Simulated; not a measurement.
# Predicting a coupling of CuAs2O4 (Trippkeite) from a short series in U

How does one exchange coupling of CuAs2O4 (Trippkeite) follow the Hubbard U? One row of the series is withheld as a test of the fit.

Method: PBEsol with U = 6 eV on Cu d; plane-wave spin-polarised DFT, collinear, default PAW files, exchange couplings from one run's states.

In doubt: couplings from runs with rigid moments are approximate, which bears on exchange couplings and what follows from them.

### Step 1. Starting point

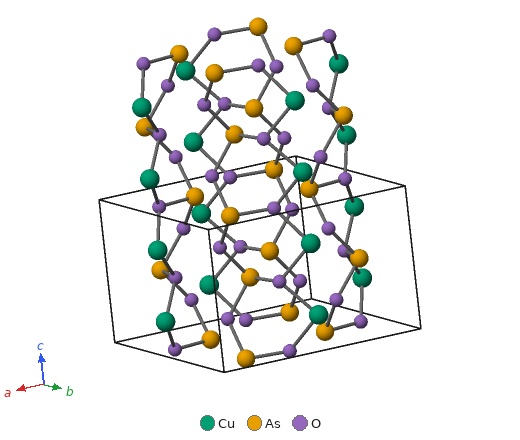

Start, viewed from a free direction; copper teal, arsenic orange, oxygen purple. 1×1×2 cells are drawn. Some periodic images of atoms are drawn too.

### Step 2. The reference run

Input file input.yaml:

```yaml
crystal:
  lattice:
    - [8.592, 0.0, 0.0]
    - [0.0, 8.592, 0.0]
    - [0.0, 0.0, 5.573]
  atoms:
    - { symbol: Cu, position: [0.0, 0.5, 0.25], spin: 0.7 }
    - { symbol: Cu, position: [0.5, 0.0, 0.75], spin: 0.7 }
    - { symbol: Cu, position: [0.0, 0.5, 0.75], spin: 0.7 }
    - { symbol: Cu, position: [0.5, 0.0, 0.25], spin: 0.7 }
    - { symbol: As, position: [0.2008, 0.1613, 0.0] }
    - { symbol: As, position: [0.8387, 0.2008, 0.5] }
    - { symbol: As, position: [0.7992, 0.8387, 0.0] }
    - { symbol: As, position: [0.1613, 0.7992, 0.5] }
    - { symbol: As, position: [0.7008, 0.3387, 0.0] }
    - { symbol: As, position: [0.3387, 0.2992, 0.5] }
    - { symbol: As, position: [0.2992, 0.6613, 0.0] }
    - { symbol: As, position: [0.6613, 0.7008, 0.5] }
    - { symbol: O, position: [0.7034, 0.2034, 0.25] }
    - { symbol: O, position: [0.7966, 0.7034, 0.75] }
    - { symbol: O, position: [0.2966, 0.7966, 0.25] }
    - { symbol: O, position: [0.2034, 0.2966, 0.75] }
    - { symbol: O, position: [0.2966, 0.7966, 0.75] }
    - { symbol: O, position: [0.2034, 0.2966, 0.25] }
    - { symbol: O, position: [0.7034, 0.2034, 0.75] }
    - { symbol: O, position: [0.7966, 0.7034, 0.25] }
    - { symbol: O, position: [0.0971, 0.6246, 0.0] }
    - { symbol: O, position: [0.3754, 0.0971, 0.5] }
    - { symbol: O, position: [0.9029, 0.3754, 0.0] }
    - { symbol: O, position: [0.6246, 0.9029, 0.5] }
    - { symbol: O, position: [0.5971, 0.8754, 0.0] }
    - { symbol: O, position: [0.8754, 0.4029, 0.5] }
    - { symbol: O, position: [0.4029, 0.1246, 0.0] }
    - { symbol: O, position: [0.1246, 0.5971, 0.5] }
magnetization:
  spin_polarized: true
kpoints:
  mp_grid: { grid: [4, 4, 6] }
  band_path:
    path:
      - [0.0, 0.0, 0.0]
      - [0.5, 0.0, 0.0]
      - [0.5, 0.5, 0.0]
      - [0.0, 0.0, 0.0]
      - [0.0, 0.0, 0.5]
      - [0.5, 0.5, 0.5]
      - [0.0, 0.5, 0.0]
    npoints: 11
hamiltonian:
  xc: pbesol
  hubbard:
    sites: [{ species: Cu, l: d, u_eff: 6.0, starting_ns: occupation_matrices }]
scf:
  occupations: { method: fermi_dirac, width: 0.02 }
  lower_state_search: "off"
output:
  write_bands: true
  eigenstates:
    nscf_kmesh: { grid: [4, 4, 6] }
    top_band: c219
    exchange_couplings: { magnetic: [{ species: Cu }], moments: rigid }
checkpoint:
  read: ground.run
```

Command:

```console
dft run input.yaml --threads 32 --pin off --max-ram 143360MiB --backend cuda --events-out ev --progress --plain --runs-dir out
```

Numbers of over 12 decimals in the logs are rounded to 6 here.

The log of the run:

```text
Warning: checkpoint.read: this deck types DFT+U occupations (hamiltonian.hubbard.sites[].starting_ns) that are not shown to be those of the saved run. The run lays them and its moments on the saved charge alone, without the saved matrices and orbitals. Where it can, it adopts starting moments for atoms that the deck gives none. It can end on another state than the saved one. A deck that types no starting_ns takes the saved state as far as its other differences allow
[...]
k-point 23 ↓: bands = ["-104.7488", "-104.7488", "-104.7488", "-104.7488", "-62.5045", "-62.5045", "-62.5045", "-62.5045", "-62.4508", "-62.4508", "-62.4508", "-62.4508", "-61.9019", "-61.9019", "-61.9019", "-61.9019", "-29.4449", "-29.4449", "-29.4449", "-29.4449", "-29.4448", "-29.4448", "-29.4448", "-29.4448", "-29.4219", "-29.4219", "-29.4219", "-29.4219", "-29.4219", "-29.4219", "-29.4219", "-29.4219", "-29.32 [...]
Occupation matrices written to <dir>
[key lines of the parts left out:]
SCF converged after 17 iterations
```

It took 10 s on 1 × NVIDIA GB200 with 32 threads of Arm Neoverse V2, shared host; peak memory 3.6 GiB; 1.8 min of CPU time.

The state is ferromagnetic, the couplings are taken by the formula for rigid moments, and E = −Σ J_ij e_i·e_j over ordered pairs of unit vectors. The series follows the Cu–Cu pairs at 2.79 Å that are the strongest in this run. The other runs read the same saved state with another U_eff and converge it again.

### Step 3. The series

| U (eV) | J (meV) | mean-field temperature (K) | largest moment (μB) | cheapest rotation on the mesh | gap |
| --- | --- | --- | --- | --- | --- |
| 0 | -1.762 | 25.4 | 0.62 | negative | open |
| 3.6 | ? | ? | ? | ? | ? |
| 6 | -0.9101 | 12.0 | 0.67 | negative | open |
| 8.4 | -0.6617 | 9.01 | 0.70 | negative | open |

The cheapest rotation is the lowest energy of a small turn of the moments; a negative one marks a state that is not the lowest by its couplings. Wanted: J at U = 3.6 eV.

### Step 4. The fit

As a first guess: antiferromagnetic exchange by virtual hops, direct or through an anion, goes as t²/(U + Δ) in its simplest form, with a hopping t and an offset Δ that U does not change. Then 1/|J| is a straight line in U: 1/|J| = a + b U.

| x = U | y = 1/\|J\| | x − x̄ | y − ȳ | fit |
| --- | --- | --- | --- | --- |
| 0 | 0.5675 | -4.8 | -0.492 | 0.5419 |
| 6 | 1.099 | 1.20 | 0.0396 | 1.189 |
| 8.4 | 1.511 | 3.60 | 0.452 | 1.447 |

With x̄ = 4.8 and ȳ = 1.059, least squares gives b = Σ(x − x̄)(y − ȳ)/Σ(x − x̄)² = 0.1078 and a = ȳ − b x̄ = 0.5419. At x = 3.6 the line gives y = 0.9299, so J = -1.08 meV.

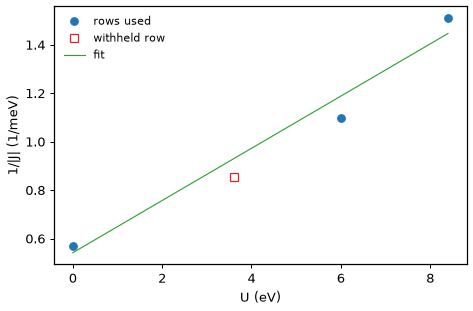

The straight-line fit, with the withheld run beside it.

### Step 5. What came out

- J predicted by the fit: -1.08 meV
- J of the withheld run: -1.17 meV
- mean-field temperature of the withheld run: 15.5 K
- largest moment of the withheld run: 0.648 μB
- its cheapest rotation and gap: negative, open

In words: The fit predicts -1.08 meV, and the withheld run gave -1.17 meV: a miss of 8.1 %. The line holds the rows used within 8 % of J. No offset Δ is read from this fit. A straight line in J itself holds these rows as well or better (within 5 %), so the series does not single out the hopping form. In 4 of the 4 runs the program gave no Tyablikov temperature (state not lowest). In every row the state is not the lowest by its own couplings, so another order may lie lower. Where the cheapest rotation is negative the state is not the lowest by its own couplings, or nearly so, and the mean-field temperature can be that of another order; the fit is made on J alone.

**Limits.** Couplings at rigid moments can miss size and sign. Temperatures are mean-field values for classical spins, which lie above the model's own transition. Against total energies, these couplings put the other orders at 0.47 meV («antiferro +−+−», self-consistent 0.73), -1.7 meV («ferri +++−», self-consistent 3.9), -3.8 meV («antiferro ++−−», self-consistent 7.1) and -3.3 meV («antiferro +−−+», self-consistent 7.7) a magnetic atom above «ferro ++++» (free energies at a smearing of 0.02 eV; pairs out to 10.3 Å, the last 1 Å of which moves the sums by up to 0.0011 meV; q in fractions of the reciprocal vectors of the smallest cell). The cell is a database entry; whether it is the phase that this substance takes at low temperature was not checked, so the results belong to this structure alone. The program's own search for lower states was off in the run that this rests on.

[Logs and program files are shortened in this print: banners, set-up blocks, solver, clock and traceback lines can be left out without a mark of their own.]

[Logs are printed without paths, hosts, clocks, repeated set-up lines and the standing remarks that a program may print on its own settings, such as how far it seeks lower states.]

[Hosts, paths, dates, database ids (printed as entryN), source tags and the programs' standing remarks are cut or masked in the printed files.]

[Where a cell is said to come from a database of computed structures, the database is the Materials Project.]
